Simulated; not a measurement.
**C$_{10}$H$_{10}$Ru (charge +2): single-point calculation**

C$_{10}$H$_{10}$Ru, charge +2, computed with RKS PBE0-D4/def2-TZVP.

The geometry comes from this level: r2SCAN-D4/def2-SVP.

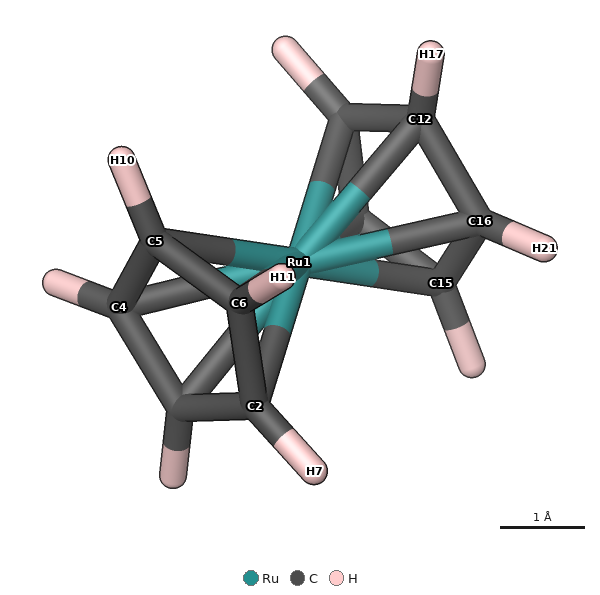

Fig. 1: The input geometry (stick view, seen at a tilt; atoms are numbered from 1 in the order of the input). Sticks mark near contacts. Bond lengths as drawn: C–C 1.43 to 1.44 Å, C–H 1.09 Å and C–Ru 2.19 to 2.27 Å.

**The input**
```yaml
crystal:
  periodic: [false, false, false]
  atoms:
    - {symbol: Ru, position_ang: [0.000304, -0.000210, 0.000007]}
    - {symbol: C, position_ang: [0.669107, -1.006619, 1.880571]}
    - {symbol: C, position_ang: [-0.757242, -0.985355, 1.895580]}
    - {symbol: C, position_ang: [-1.173906, 0.378476, 1.867547]}
    - {symbol: C, position_ang: [-0.005063, 1.210907, 1.834969]}
    - {symbol: C, position_ang: [1.143302, 0.348328, 1.843568]}
    - {symbol: H, position_ang: [1.290366, -1.904206, 1.882960]}
    - {symbol: H, position_ang: [-1.412692, -1.857143, 1.910027]}
    - {symbol: H, position_ang: [-2.208853, 0.725622, 1.854861]}
    - {symbol: H, position_ang: [0.010724, 2.301403, 1.841062]}
    - {symbol: H, position_ang: [2.185939, 0.668002, 1.858229]}
    - {symbol: C, position_ang: [0.799335, 0.952417, -1.893294]}
    - {symbol: C, position_ang: [-0.625380, 1.037386, -1.867935]}
    - {symbol: C, position_ang: [-1.157969, -0.297158, -1.838517]}
    - {symbol: C, position_ang: [-0.048143, -1.208534, -1.843328]}
    - {symbol: C, position_ang: [1.154496, -0.428390, -1.879123]}
    - {symbol: H, position_ang: [1.493143, 1.794012, -1.906664]}
    - {symbol: H, position_ang: [-1.206344, 1.961455, -1.865493]}
    - {symbol: H, position_ang: [-2.213447, -0.571736, -1.850236]}
    - {symbol: H, position_ang: [-0.110746, -2.297299, -1.853612]}
    - {symbol: H, position_ang: [2.173061, -0.821358, -1.871158]}
basis:
  gaussian: {orbitals: def2-TZVP}
total_charge: 2
hamiltonian: {xc: pbe0, dispersion: d4}
scf: {omitted_lower_state_checks: [starts]}
output: {orbitals: {seedname: orbitals}}
```

Machine: 4 threads of Intel Xeon @ 2.60GHz, 23 GiB of memory available, shared host.

Command:
```bash
dft run in.yaml --threads 4 --pin off --events-out ev --progress --plain --max-ram 6963MiB
```

**What the program printed**
```
Functional definition: PBE0
  name "PBE0"
  cite "Adamo & Barone, J. Chem. Phys. 110, 6158 (1999) doi:10.1063/1.478522"
  cite "Perdew, Burke & Ernzerhof, Phys. Rev. Lett. 77, 3865 (1996) doi:10.1103/PhysRevLett.77.3865"
  parent pbe
  parameter a = 0.25
  parameter kappa = 0.804
  parameter beta = 0.06672455060314922
  exchange = (1 - a)*pbe_x(kappa = kappa, mu = beta*pi^2/3) + a*exact_x
  correlation = pbe_c(beta = beta)
these checks for a lower state are left out or cut short: starts
2618 factors; their error is unknown
mean field evaluation 1: about -13062.3012 eV, gradient 1.0e2 eV
mean field evaluation 2: about -13042.9117 eV, gradient 1.4e2 eV
mean field evaluation 4: about -13086.4563 eV, gradient 1.3e1 eV
mean field evaluation 8: about -13086.8358 eV, gradient 1.5e0 eV
mean field evaluation 16: about -13086.8568 eV, gradient 1.2e0 eV
mean field evaluation 32: about -13086.8663 eV, gradient 2.6e-5 eV
mean field -13086.86632369 eV, -480.9334667989 hartree, gradient 3.1e-6 eV, S^2 0.000000; 0 other end points of the search recorded, 0 dependent functions left out
reference -13086.86636527 eV, -480.9334683272 hartree; 42, 42 occupied and 368, 368 virtual orbitals, 2618 factors
Total energy: -13087.38862807 eV, -480.9526611310 hartree
Checks for a lower state left out: starts
```

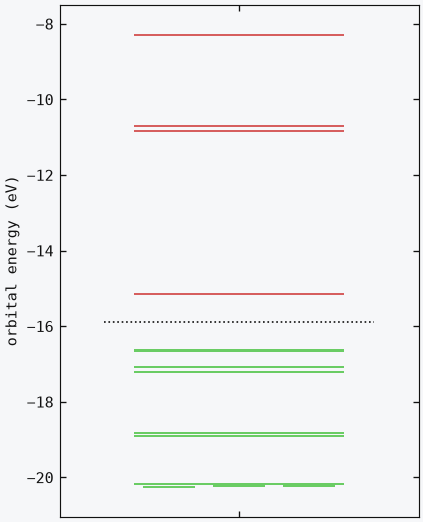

Fig. 2: Orbital energies near the frontier; the dotted line parts filled from empty levels, and levels within 0.02 eV of each other stand side by side. Highest filled −16.62 eV, lowest empty −15.14 eV, 1.48 eV apart.

**Key numbers**

| quantity | value |
| --- | --- |
| outcome | converged |
| total energy | −13087.3886 eV |
| mean-field energy | −13086.8664 eV |
| dispersion energy | −0.5223 eV |
| SCF solution under orbital rotations | stable |
| HOMO | −16.62 eV |
| LUMO | −15.14 eV |
| wall time | 1.8 min (CPU time 7.1 min) |
| peak memory | 2.1 GiB |
